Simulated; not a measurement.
# KCdCO₃F: density of states, PBEsol, LDA and r²SCAN

KCdCO₃F in the hexagonal space group P6̄c2; a = 5.135 Å and c = 8.846 Å. The same cell was run with PBEsol, LDA and r²SCAN. Each set counts from its own valence-band top. Curves are smoothed (Gaussian, σ = 0.1 eV).

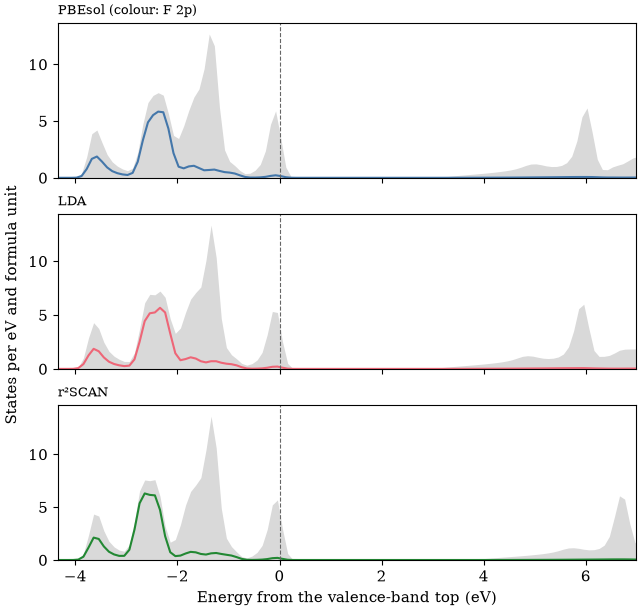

Means are taken over the group of filled bands that holds most of a shell.

```
 level  gap (eV)  mean energy of filled F 2p (eV)
PBEsol      3.11                            −2.40
   LDA      2.98                            −2.41
r²SCAN      3.78                            −2.54
```

r²SCAN gives the widest gap, 3.78 eV, and LDA the narrowest, 2.98 eV. Counted from the valence-band top, the filled F 2p states lie at −2.40 eV on average with PBEsol and at −2.54 eV with r²SCAN.

Unless a measurement is named, the values are calculated.

Wall times of the underlying runs (SCF, bands and DOS, KCdCO3F, 14 atoms, k-mesh 6×6×4, dense mesh 12×12×6), all on 2 threads of Arm Neoverse V2, shared host:

| level | cutoff | wall time |
| --- | --- | --- |
| PBEsol | 420 eV | 2.5 min |
| LDA | 420 eV | 2.4 min |
| r2SCAN | 500 eV | 4 min |
